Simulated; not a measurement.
## Mo2Si4N: geometry relaxation (part 1 of 2)

Mo2Si4N (slab, 7 atoms in the cell), computed with DFT PBE, scalar-relativistic, plane waves, PAW, PAW set soft_1, no spin polarisation.

The structure derives from an entry of the Crystallography Open Database. The input holds or restrains some coordinates. Forces given for the steps count only the free coordinates.

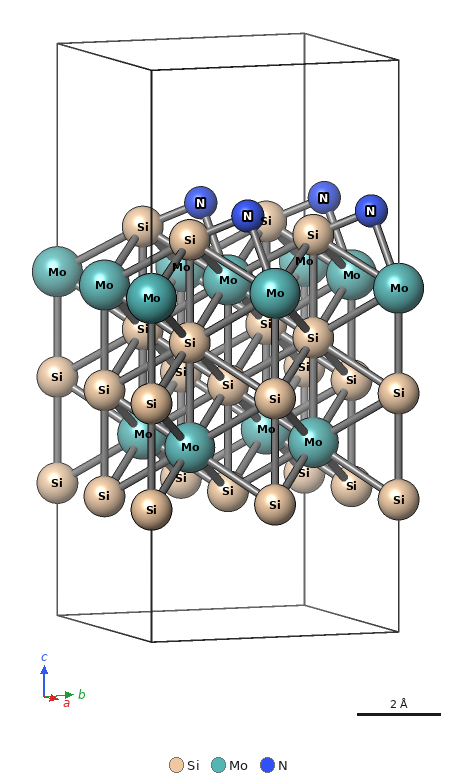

Figure 1. The structure as given in the input (ball-and-stick view of the 2 × 2 repeat of the cell, with the vacuum cut short, seen slightly off an axis). An atom can appear more than once, as a periodic image.

## The input
```yaml
crystal:
  lattice:
    - [3.2169717406, 0.0, 0.0]
    - [0.0, 3.2169717406, 0.0]
    - [0.0, 0.0, 21.8787970309]
  atoms:
    - { symbol: Si, position: [0.0, 0.0, 0.1828254083] }
    - { symbol: Mo, position: [0.5, 0.5, 0.2421667771] }
    - { symbol: Si, position: [0.0, 0.0, 0.301508146] }
    - { symbol: Si, position: [0.5, 0.5, 0.359365994] }
    - { symbol: Mo, position: [0.0, 0.0, 0.4192862009] }
    - { symbol: Si, position: [0.5, 0.5, 0.4743769512] }
    - { symbol: "N", position: [0.75, 0.875, 0.5027148895] }
basis:
  ecutwfc: 420
kpoints:
  mp_grid: { grid: [8, 8, 1] }
hamiltonian:
  xc: pbe
  pseudopotentials: { kind: paw, paw: { folder: soft_1 } }
scf:
  occupations: { method: gaussian, width: 0.1 }
output:
  forces: true
  eigenvalues: true
relax:
  adjacent_minimum: "off"
  f_tol: 0.025
  max_steps: 30
  constraints: [{ sites: [0, 1, 2, 3, 4] }, { sites: [6], fix: xy }]
efield:
  axis: 3
  dipole_correction: true
  ramp_width: 0.04
```

Run on 1 thread of Arm Neoverse V1, 24 GiB of memory available, shared host.

Command:
```bash
dft run input.yaml --threads 1 --pin off --max-ram 3072MiB --backend cpu --events-out ev --progress --plain --runs-dir out
```

## The program's output
```
Engine: dft, aarch64-unknown-linux-gnu
Pseudopotentials: kind: paw
Pseudopotential: Si, paw, valence charge 4, recommended cutoff 420 eV (normal), [file]
Pseudopotential: Mo, paw, valence charge 14, recommended cutoff 420 eV (normal), [file]
Pseudopotential: N, paw, valence charge 5, recommended cutoff 420 eV (normal), [file]
Functional definition: PBE
  parameter kappa = 0.804
  parameter beta = 0.06672455060314922
  exchange = pbe_x(kappa = kappa, mu = beta*pi^2/3)
  correlation = pbe_c(beta = beta)
Crystal: 7 atoms, lattice volume = 226.422 Å³
Basis set: ecut = 420 eV, 4441 PW (Γ), exchange–correlation on 48×48×300 points (8 copies of the dense FFT grid, shifted against one another)
Bands: 32, of which v1, the nominal top of the filled ones, is band 25 counted from 1 (24 counted from 0)
Symmetry: 1 space group operations
Space group: P1 (ITA 1), of the structure as read, at distance tolerance 6.1e-5 Å
k-points: 34 of 64 (time reversal used)
Non-local potential: Si, projectors of the file, l = 0: 2, l = 1: 2, l = 2: 1
Non-local potential: Mo, projectors of the file, l = 0: 3, l = 1: 2, l = 2: 2, l = 3: 1
Non-local potential: N, projectors of the file, l = 0: 2, l = 1: 2, l = 2: 1
PAW form: soft (Blöchl's): semilocal exchange-correlation on the pseudo side does not see the compensation charge
PAW one-centre angular grid: Si, 110 points (default); XC on 64 Gauss nodes
PAW one-centre angular grid: Mo, 590 points (default); XC on 64 Gauss nodes
PAW one-centre angular grid: N, 110 points (default); XC on 64 Gauss nodes
Initial density: superposition of atomic densities (neutral atoms: chi_scale 0, normalization atom)
Initial wavefunctions: pseudopotential atomic-orbital guess
Functional: x = pbe(κ = 0.804, μ = 0.2195149727645171), c = pbe(β = 0.06672455060314922)
SCF iter   1: F=—  HF=-12843.070763 eV  |F-HF|=—  |Δ(HF+E_count)|=         —  Δρ=8.12e-2  dr2=3.81e1  ethr=3.10e-3  p=-0.000 e·Å  D=-1.95e-7 V/Å  ΔV_dip=0.00 eV  dr2_dipole=1.09e1  V_vac-E_F(+/−)=6.96/6.96 eV  ⟨swp⟩=11.5  Hψ=7430  notcnv=0
efield: sawtooth ramp at fractional position 0.8228 (placed from the atoms, in the widest stretch of the axis that holds none; the zero of the levels goes with the place), width 0.0400; the density the first Hamiltonian is built on has a dipole p = -0.000 e·Å; the dipole correction subtracts the counter field D = -1.95e-7 V/Å, which shifts the + side's vacuum level by +0.00 eV against the − side's; the planar-averaged density in the ramp window peaks in size at 3.5e-6 e/Å³
preconditioner: auto → LDOS  [metal: Δε(μ)=0.010 eV  Ē_g=8.195 eV  σ=0.100 eV  W_gap=0.06  n_scr=34 (ndim 8)  ℏωp=14.2 eV  f_vac=0.519  D(μ)=4.61/eV (n_scr^D=12)  β→1.0]
SCF iter   2: F=—  HF=-12839.125501 eV  |F-HF|=—  |Δ(HF+E_count)|=    3.95e0  Δρ=4.96e-2  dr2=5.50e0  ethr=3.10e-3  p=0.049 e·Å  D=3.95e-2 V/Å  ΔV_dip=-0.86 eV  dr2_dipole=1.78e-2  V_vac-E_F(+/−)=3.95/4.82 eV  ⟨swp⟩=4.0  Hψ=3293  notcnv=0  defer=70
SCF iter   3: F=—  HF=-12838.111498 eV  |F-HF|=—  |Δ(HF+E_count)|=    1.01e0  Δρ=1.21e-2  dr2=8.28e-1  ethr=3.10e-3  p=-0.024 e·Å  D=-1.90e-2 V/Å  ΔV_dip=0.42 eV  dr2_dipole=1.27e-2  V_vac-E_F(+/−)=5.26/4.85 eV  ⟨swp⟩=3.4  Hψ=2961  notcnv=0  defer=63
SCF iter   4: F=—  HF=-12837.994988 eV  |F-HF|=—  |Δ(HF+E_count)|=   1.17e-1  Δρ=4.81e-3  dr2=1.29e-1  ethr=1.69e-3  p=-0.039 e·Å  D=-3.14e-2 V/Å  ΔV_dip=0.69 eV  dr2_dipole=2.67e-2  V_vac-E_F(+/−)=5.41/4.72 eV  ⟨swp⟩=2.4  Hψ=1709  notcnv=0  defer=63
SCF iter   5: F=—  HF=-12837.984950 eV  |F-HF|=—  |Δ(HF+E_count)|=   1.00e-2  Δρ=1.75e-3  dr2=3.84e-2  ethr=2.62e-4  p=-0.055 e·Å  D=-4.37e-2 V/Å  ΔV_dip=0.96 eV  dr2_dipole=3.11e-3  V_vac-E_F(+/−)=5.51/4.55 eV  ⟨swp⟩=2.2  Hψ=1773  notcnv=0  defer=63
SCF iter   6: F=—  HF=-12837.983335 eV  |F-HF|=—  |Δ(HF+E_count)|=   1.61e-3  Δρ=8.89e-4  dr2=5.72e-3  ethr=7.84e-5  p=-0.061 e·Å  D=-4.84e-2 V/Å  ΔV_dip=1.06 eV  dr2_dipole=8.54e-7  V_vac-E_F(+/−)=5.59/4.53 eV  ⟨swp⟩=1.9  Hψ=1354  notcnv=0  defer=63
SCF iter   7: F=—  HF=-12837.983339 eV  |F-HF|=—  |Δ(HF+E_count)|=   4.22e-6  Δρ=2.69e-4  dr2=2.83e-4  ethr=1.17e-5  p=-0.065 e·Å  D=-5.21e-2 V/Å  ΔV_dip=1.14 eV  dr2_dipole=3.79e-5  V_vac-E_F(+/−)=5.65/4.51 eV  ⟨swp⟩=2.1  Hψ=1464  notcnv=0  defer=63
SCF iter   8: F=-12837.983382 eV  HF=-12837.983380 eV  |F-HF|=1.42e-6  |Δ(HF+E_count)|=   4.08e-5  Δρ=6.66e-5  dr2=1.34e-5  ethr=3.19e-8  p=-0.066 e·Å  D=-5.28e-2 V/Å  ΔV_dip=1.16 eV  dr2_dipole=1.69e-6  V_vac-E_F(+/−)=5.66/4.51 eV  ⟨swp⟩=17.2  Hψ=8246  notcnv=0
SCF 1 converged in 8 iterations: F = -12837.983382 eV  dr2 = 1.34e-5
  greatest PAW one-centre occupation: 0.999 electrons in one spin orbital (limit 2), on the Mo atom at site 4 (counted from 0), in its partial waves of l = 0
relax step   1: F+E_penalty+E_count = -12837.98338167 eV  Δ(F+E_penalty+E_count) = +0.000e0 eV  max|allowed force component| = 5.128e0 eV/Å  Δτ_max = 0.0000 Å  (8 SCF iters, dr2 threshold 1.56e-5 eV, accepted)
Initial density: handed on by an earlier stage of this run
Initial wavefunctions: those handed on with the density
iter 1 solved again at ethr=9.80e-4 eV; its pass at ethr=3.10e-3 eV (dr2=4.80e-1 eV) is discarded
SCF iter   1: F=—  HF=-12838.611356 eV  |F-HF|=—  |Δ(HF+E_count)|=         —  Δρ=8.69e-3  dr2=3.65e-1  ethr=9.80e-4  p=-0.066 e·Å  D=-5.28e-2 V/Å  ΔV_dip=1.16 eV  dr2_dipole=8.82e-2  V_vac-E_F(+/−)=5.63/4.48 eV  ⟨swp⟩=2.0  Hψ=4932  notcnv=0  defer=61
efield: sawtooth ramp at fractional position 0.8228 (handed on by an earlier solve), width 0.0400; the density the first Hamiltonian is built on has a dipole p = -0.066 e·Å; the dipole correction subtracts the counter field D = -5.28e-2 V/Å, which shifts the + side's vacuum level by +1.16 eV against the − side's; the planar-averaged density in the ramp window peaks in size at 1.8e-6 e/Å³
preconditioner: auto → LDOS  [metal: Δε(μ)=0.029 eV  Ē_g=7.249 eV  σ=0.100 eV  W_gap=0.16  n_scr=34 (ndim 8)  ℏωp=14.2 eV  f_vac=0.527  D(μ)=4.24/eV (n_scr^D=12)  β→1.0]
SCF iter   2: F=—  HF=-12838.582543 eV  |F-HF|=—  |Δ(HF+E_count)|=   2.88e-2  Δρ=4.92e-3  dr2=6.23e-2  ethr=7.44e-4  p=-0.066 e·Å  D=-5.26e-2 V/Å  ΔV_dip=1.15 eV  dr2_dipole=7.38e-5  V_vac-E_F(+/−)=5.68/4.53 eV  ⟨swp⟩=2.2  Hψ=1782  notcnv=0  defer=61
SCF iter   3: F=—  HF=-12838.568563 eV  |F-HF|=—  |Δ(HF+E_count)|=   1.40e-2  Δρ=1.35e-3  dr2=1.14e-2  ethr=1.27e-4  p=-0.060 e·Å  D=-4.80e-2 V/Å  ΔV_dip=1.05 eV  dr2_dipole=2.25e-3  V_vac-E_F(+/−)=5.57/4.52 eV  ⟨swp⟩=2.2  Hψ=2050  notcnv=0  defer=63
SCF iter   4: F=—  HF=-12838.567482 eV  |F-HF|=—  |Δ(HF+E_count)|=   1.08e-3  Δρ=5.25e-4  dr2=1.50e-3  ethr=2.33e-5  p=-0.059 e·Å  D=-4.75e-2 V/Å  ΔV_dip=1.04 eV  dr2_dipole=2.95e-4  V_vac-E_F(+/−)=5.56/4.52 eV  ⟨swp⟩=2.1  Hψ=1650  notcnv=0  defer=63
SCF iter   5: F=—  HF=-12838.567496 eV  |F-HF|=—  |Δ(HF+E_count)|=   1.39e-5  Δρ=2.46e-4  dr2=3.51e-4  ethr=3.06e-6  p=-0.059 e·Å  D=-4.70e-2 V/Å  ΔV_dip=1.03 eV  dr2_dipole=2.58e-5  V_vac-E_F(+/−)=5.55/4.52 eV  ⟨swp⟩=1.8  Hψ=1346  notcnv=0  defer=63
SCF iter   6: F=-12838.567512 eV  HF=-12838.567541 eV  |F-HF|=2.96e-5  |Δ(HF+E_count)|=   4.54e-5  Δρ=9.46e-5  dr2=4.00e-5  ethr=2.04e-7  p=-0.058 e·Å  D=-4.66e-2 V/Å  ΔV_dip=1.02 eV  dr2_dipole=4.90e-6  V_vac-E_F(+/−)=5.54/4.52 eV  ⟨swp⟩=13.9  Hψ=6518  notcnv=0
SCF 2 converged in 6 iterations: F = -12838.567512 eV  dr2 = 4.00e-5
relax step   2: F+E_penalty+E_count = -12838.56751151 eV  Δ(F+E_penalty+E_count) = -5.841e-1 eV  max|allowed force component| = 3.541e0 eV/Å  Δτ_max = 0.1704 Å  (6 SCF iters, dr2 threshold 1.00e-4 eV, accepted)
iter 1 solved again at ethr=7.84e-4 eV; its pass at ethr=3.10e-3 eV (dr2=3.84e-1 eV) is discarded
SCF iter   1: F=—  HF=-12839.052625 eV  |F-HF|=—  |Δ(HF+E_count)|=         —  Δρ=8.53e-3  dr2=3.69e-1  ethr=7.84e-4  p=-0.058 e·Å  D=-4.66e-2 V/Å  ΔV_dip=1.02 eV  dr2_dipole=1.24e-1  V_vac-E_F(+/−)=5.48/4.46 eV  ⟨swp⟩=1.7  Hψ=5209  notcnv=0  defer=59
efield: sawtooth ramp at fractional position 0.8228 (handed on by an earlier solve), width 0.0400; the density the first Hamiltonian is built on has a dipole p = -0.058 e·Å; the dipole correction subtracts the counter field D = -4.66e-2 V/Å, which shifts the + side's vacuum level by +1.02 eV against the − side's; the planar-averaged density in the ramp window peaks in size at 1.1e-6 e/Å³
preconditioner: auto → LDOS  [metal: Δε(μ)=0.009 eV  Ē_g=7.232 eV  σ=0.100 eV  W_gap=0.05  n_scr=34 (ndim 8)  ℏωp=14.2 eV  f_vac=0.524  D(μ)=4.19/eV (n_scr^D=12)  β→1.0]
SCF iter   2: F=—  HF=-12839.022169 eV  |F-HF|=—  |Δ(HF+E_count)|=   3.05e-2  Δρ=4.22e-3  dr2=4.40e-2  ethr=7.52e-4  p=-0.050 e·Å  D=-4.03e-2 V/Å  ΔV_dip=0.88 eV  dr2_dipole=3.86e-3  V_vac-E_F(+/−)=5.41/4.53 eV  ⟨swp⟩=2.0  Hψ=1778  notcnv=0  defer=59
SCF iter   3: F=—  HF=-12839.017574 eV  |F-HF|=—  |Δ(HF+E_count)|=   4.59e-3  Δρ=2.04e-3  dr2=1.44e-2  ethr=8.99e-5  p=-0.045 e·Å  D=-3.63e-2 V/Å  ΔV_dip=0.79 eV  dr2_dipole=1.22e-3  V_vac-E_F(+/−)=5.32/4.52 eV  ⟨swp⟩=2.1  Hψ=1967  notcnv=0  defer=57
SCF iter   4: F=—  HF=-12839.015254 eV  |F-HF|=—  |Δ(HF+E_count)|=   2.32e-3  Δρ=8.73e-4  dr2=3.71e-3  ethr=2.93e-5  p=-0.045 e·Å  D=-3.58e-2 V/Å  ΔV_dip=0.78 eV  dr2_dipole=4.79e-4  V_vac-E_F(+/−)=5.31/4.53 eV  ⟨swp⟩=2.1  Hψ=1585  notcnv=0  defer=59
SCF iter   5: F=—  HF=-12839.014933 eV  |F-HF|=—  |Δ(HF+E_count)|=   3.21e-4  Δρ=3.78e-4  dr2=6.42e-4  ethr=7.57e-6  p=-0.044 e·Å  D=-3.50e-2 V/Å  ΔV_dip=0.77 eV  dr2_dipole=1.05e-5  V_vac-E_F(+/−)=5.29/4.53 eV  ⟨swp⟩=1.7  Hψ=1124  notcnv=0  defer=59
SCF iter   6: F=-12839.014934 eV  HF=-12839.014957 eV  |F-HF|=2.31e-5  |Δ(HF+E_count)|=   2.38e-5  Δρ=9.77e-5  dr2=3.95e-5  ethr=2.04e-7  p=-0.043 e·Å  D=-3.46e-2 V/Å  ΔV_dip=0.76 eV  dr2_dipole=1.42e-6  V_vac-E_F(+/−)=5.28/4.53 eV  ⟨swp⟩=13.6  Hψ=6699  notcnv=0
SCF 3 converged in 6 iterations: F = -12839.014934 eV  dr2 = 3.95e-5
relax step   3: F+E_penalty+E_count = -12839.01493376 eV  Δ(F+E_penalty+E_count) = -4.474e-1 eV  max|allowed force component| = 1.398e0 eV/Å  Δτ_max = 0.1960 Å  (6 SCF iters, dr2 threshold 1.00e-4 eV, accepted)
iter 1 solved again at ethr=3.26e-4 eV; its pass at ethr=3.10e-3 eV (dr2=1.60e-1 eV) is discarded
SCF iter   1: F=—  HF=-12839.175959 eV  |F-HF|=—  |Δ(HF+E_count)|=         —  Δρ=6.04e-3  dr2=1.55e-1  ethr=3.26e-4  p=-0.043 e·Å  D=-3.46e-2 V/Å  ΔV_dip=0.76 eV  dr2_dipole=4.52e-2  V_vac-E_F(+/−)=5.25/4.49 eV  ⟨swp⟩=2.0  Hψ=5244  notcnv=0  defer=61
efield: sawtooth ramp at fractional position 0.8228 (handed on by an earlier solve), width 0.0400; the density the first Hamiltonian is built on has a dipole p = -0.043 e·Å; the dipole correction subtracts the counter field D = -3.46e-2 V/Å, which shifts the + side's vacuum level by +0.76 eV against the − side's; the planar-averaged density in the ramp window peaks in size at 2.9e-6 e/Å³
preconditioner: auto → LDOS  [metal: Δε(μ)=0.008 eV  Ē_g=7.255 eV  σ=0.100 eV  W_gap=0.05  n_scr=34 (ndim 8)  ℏωp=14.2 eV  f_vac=0.519  D(μ)=5.09/eV (n_scr^D=26)  β→1.0]
SCF iter   2: F=—  HF=-12839.163854 eV  |F-HF|=—  |Δ(HF+E_count)|=   1.21e-2  Δρ=1.98e-3  dr2=1.08e-2  ethr=3.16e-4  p=-0.025 e·Å  D=-2.00e-2 V/Å  ΔV_dip=0.44 eV  dr2_dipole=3.45e-4  V_vac-E_F(+/−)=4.97/4.53 eV  ⟨swp⟩=2.0  Hψ=1724  notcnv=0  defer=61
SCF iter   3: F=—  HF=-12839.163308 eV  |F-HF|=—  |Δ(HF+E_count)|=   5.46e-4  Δρ=1.14e-3  dr2=6.12e-3  ethr=2.21e-5  p=-0.020 e·Å  D=-1.64e-2 V/Å  ΔV_dip=0.36 eV  dr2_dipole=1.02e-4  V_vac-E_F(+/−)=4.89/4.53 eV  ⟨swp⟩=2.1  Hψ=1873  notcnv=0  defer=62
SCF iter   4: F=—  HF=-12839.162198 eV  |F-HF|=—  |Δ(HF+E_count)|=   1.11e-3  Δρ=4.06e-4  dr2=6.34e-4  ethr=1.25e-5  p=-0.019 e·Å  D=-1.53e-2 V/Å  ΔV_dip=0.33 eV  dr2_dipole=3.44e-6  V_vac-E_F(+/−)=4.87/4.53 eV  ⟨swp⟩=2.3  Hψ=1888  notcnv=0  defer=62
SCF iter   5: F=—  HF=-12839.162205 eV  |F-HF|=—  |Δ(HF+E_count)|=   6.28e-6  Δρ=2.20e-4  dr2=2.06e-4  ethr=1.29e-6  p=-0.018 e·Å  D=-1.47e-2 V/Å  ΔV_dip=0.32 eV  dr2_dipole=1.26e-5  V_vac-E_F(+/−)=4.86/4.53 eV  ⟨swp⟩=2.2  Hψ=1521  notcnv=0  defer=62
SCF iter   6: F=-12839.162188 eV  HF=-12839.162226 eV  |F-HF|=3.78e-5  |Δ(HF+E_count)|=   2.16e-5  Δρ=8.75e-5  dr2=5.54e-5  ethr=2.04e-7  p=-0.018 e·Å  D=-1.45e-2 V/Å  ΔV_dip=0.32 eV  dr2_dipole=6.33e-7  V_vac-E_F(+/−)=4.85/4.53 eV  ⟨swp⟩=13.6  Hψ=6058  notcnv=0
SCF 4 converged in 6 iterations: F = -12839.162188 eV  dr2 = 5.54e-5
relax step   4: F+E_penalty+E_count = -12839.16218839 eV  Δ(F+E_penalty+E_count) = -1.473e-1 eV  max|allowed force component| = 5.362e-1 eV/Å  Δτ_max = 0.2000 Å  (6 SCF iters, dr2 threshold 1.00e-4 eV, accepted)
SCF iter   1: F=—  HF=-12839.172136 eV  |F-HF|=—  |Δ(HF+E_count)|=         —  Δρ=2.71e-3  dr2=1.39e-1  ethr=3.31e-4  p=-0.018 e·Å  D=-1.45e-2 V/Å  ΔV_dip=0.32 eV  dr2_dipole=6.38e-2  V_vac-E_F(+/−)=4.89/4.57 eV  ⟨swp⟩=4.1  Hψ=2861  notcnv=0  defer=59
efield: sawtooth ramp at fractional position 0.8228 (handed on by an earlier solve), width 0.0400; the density the first Hamiltonian is built on has a dipole p = -0.018 e·Å; the dipole correction subtracts the counter field D = -1.45e-2 V/Å, which shifts the + side's vacuum level by +0.32 eV against the − side's; the planar-averaged density in the ramp window peaks in size at 2.3e-6 e/Å³
preconditioner: auto → LDOS  [metal: Δε(μ)=0.005 eV  Ē_g=7.263 eV  σ=0.100 eV  W_gap=0.03  n_scr=34 (ndim 8)  ℏωp=14.2 eV  f_vac=0.522  D(μ)=6.01/eV (n_scr^D=42)  β→1.0]
SCF iter   2: F=—  HF=-12839.166908 eV  |F-HF|=—  |Δ(HF+E_count)|=   5.23e-3  Δρ=1.34e-3  dr2=9.61e-3  ethr=2.84e-4  p=-0.025 e·Å  D=-2.03e-2 V/Å  ΔV_dip=0.44 eV  dr2_dipole=3.33e-3  V_vac-E_F(+/−)=4.99/4.54 eV  ⟨swp⟩=1.6  Hψ=1498  notcnv=0  defer=59
SCF iter   3: F=—  HF=-12839.165666 eV  |F-HF|=—  |Δ(HF+E_count)|=   1.24e-3  Δρ=6.45e-4  dr2=4.34e-3  ethr=1.96e-5  p=-0.028 e·Å  D=-2.23e-2 V/Å  ΔV_dip=0.49 eV  dr2_dipole=1.43e-3  V_vac-E_F(+/−)=5.02/4.54 eV  ⟨swp⟩=2.3  Hψ=1839  notcnv=0  defer=59
SCF iter   4: F=—  HF=-12839.165350 eV  |F-HF|=—  |Δ(HF+E_count)|=   3.15e-4  Δρ=1.51e-4  dr2=1.15e-4  ethr=8.86e-6  p=-0.029 e·Å  D=-2.33e-2 V/Å  ΔV_dip=0.51 eV  dr2_dipole=2.72e-5  V_vac-E_F(+/−)=5.04/4.53 eV  ⟨swp⟩=2.2  Hψ=1490  notcnv=0  defer=59
SCF iter   5: F=-12839.165373 eV  HF=-12839.165395 eV  |F-HF|=2.11e-5  |Δ(HF+E_count)|=   4.42e-5  Δρ=7.64e-5  dr2=3.75e-5  ethr=8.63e-8  p=-0.030 e·Å  D=-2.37e-2 V/Å  ΔV_dip=0.52 eV  dr2_dipole=2.38e-6  V_vac-E_F(+/−)=5.05/4.53 eV  ⟨swp⟩=13.9  Hψ=6553  notcnv=0
SCF 5 converged in 5 iterations: F = -12839.165373 eV  dr2 = 3.75e-5
relax step   5: F+E_penalty+E_count = -12839.16537346 eV  Δ(F+E_penalty+E_count) = -3.185e-3 eV  max|allowed force component| = 2.444e-1 eV/Å  Δτ_max = 0.0634 Å  (5 SCF iters, dr2 threshold 4.23e-5 eV, accepted)
```

Timing: the PBE relaxation behind this (7 atoms in its input) needed 3.1 min (wall time) on one thread of Arm Neoverse V1. The machine was shared, and the program was a development build.
